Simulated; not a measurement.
## Single-point calculation, with input and output: C2H4OSi

The run: single-point calculation of C2H4OSi, SMILES C1=[SiH]CO1. Method and program: RKS B3LYP-D4/def2-TZVPP.

The geometry is a minimum found at another level. The geometry comes from this level: PBE0-D4/def2-TZVP.

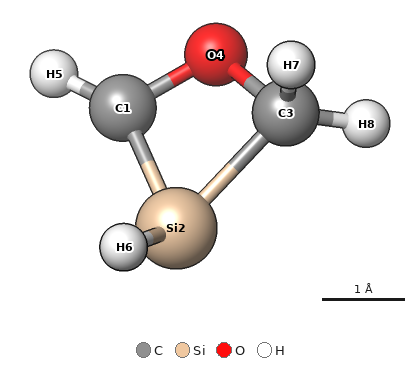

**Figure 1.** The structure (ball-and-stick view, seen at a tilt; atoms are numbered from 1 in the order of the input). Bond lengths as drawn: C–H 1.09 Å, C–O 1.33 to 1.45 Å, C–Si 1.81 to 1.95 Å and H–Si 1.50 Å.

Input
```yaml
crystal:
  periodic: [false, false, false]
  atoms:
    - {symbol: C, position_ang: [0.147866, 0.642672, -1.007129]}
    - {symbol: Si, position_ang: [-0.618916, 0.984804, 0.598543]}
    - {symbol: C, position_ang: [-0.170453, -0.909096, 0.431613]}
    - {symbol: O, position_ang: [0.071672, -0.683266, -0.983201]}
    - {symbol: H, position_ang: [0.421720, 1.060672, -1.973989]}
    - {symbol: H, position_ang: [0.276861, 1.792505, 1.485689]}
    - {symbol: H, position_ang: [0.775014, -1.182627, 0.899093]}
    - {symbol: H, position_ang: [-0.903752, -1.705665, 0.549370]}
basis:
  gaussian: {orbitals: def2-TZVPP}
hamiltonian: {xc: {name: B3LYP}, dispersion: d4}
```

Launched with:
```bash
dft run in.yaml --threads 2 --pin off --events-out ev --progress --plain --max-ram 4352MiB
```

What the program printed
```
Functional definition: B3LYP
  name "B3LYP"
  cite "Stephens, Devlin, Chabalowski & Frisch, J. Phys. Chem. 98, 11623 (1994) doi:10.1021/j100096a001"
  cite "Becke, Phys. Rev. A 38, 3098 (1988) doi:10.1103/PhysRevA.38.3098"
  cite "Lee, Yang & Parr, Phys. Rev. B 37, 785 (1988) doi:10.1103/PhysRevB.37.785"
  cite "Vosko, Wilk & Nusair, Can. J. Phys. 58, 1200 (1980) doi:10.1139/p80-159"
  parameter a0 = 0.2
  parameter ax = 0.72
  parameter ac = 0.81
  exchange = (1 - a0 - ax)*slater_x + ax*b88_x + a0*exact_x
  correlation = (1 - ac)*vwn_rpa_c + ac*lyp_c
1038 factors; their error is unknown
mean field evaluation 1: about -12052.0561 eV, gradient 6.6e1 eV
mean field evaluation 2: about -12010.8001 eV, gradient 1.4e2 eV
mean field evaluation 4: about -12062.5622 eV, gradient 2.1e1 eV
mean field evaluation 8: about -12063.2555 eV, gradient 6.2e-2 eV
mean field evaluation 16: about -12063.2582 eV, gradient 4.2e-5 eV
mean field -12063.25818122 eV, -443.3165613899 hartree, gradient 4.2e-5 eV, S^2 0.000000; 0 other end points of the search recorded, 0 dependent functions left out
reference -12063.25842016 eV, -443.3165701706 hartree; 19, 19 occupied and 172, 172 virtual orbitals, 1038 factors
Total energy: -12063.52490675 eV, -443.3263633722 hartree
```

Key numbers

| quantity | value |
| --- | --- |
| outcome | converged |
| total energy | −12063.5249 eV |
| mean-field energy | −12063.2584 eV |
| dispersion energy | −0.2665 eV |
| SCF solution under orbital rotations | stable |
| hardware | 2 threads of Intel Xeon, 11 GiB of memory available, shared host |
| wall time | 1.8 s (CPU time 3.3 s) |
| peak memory | 0.41 GiB |
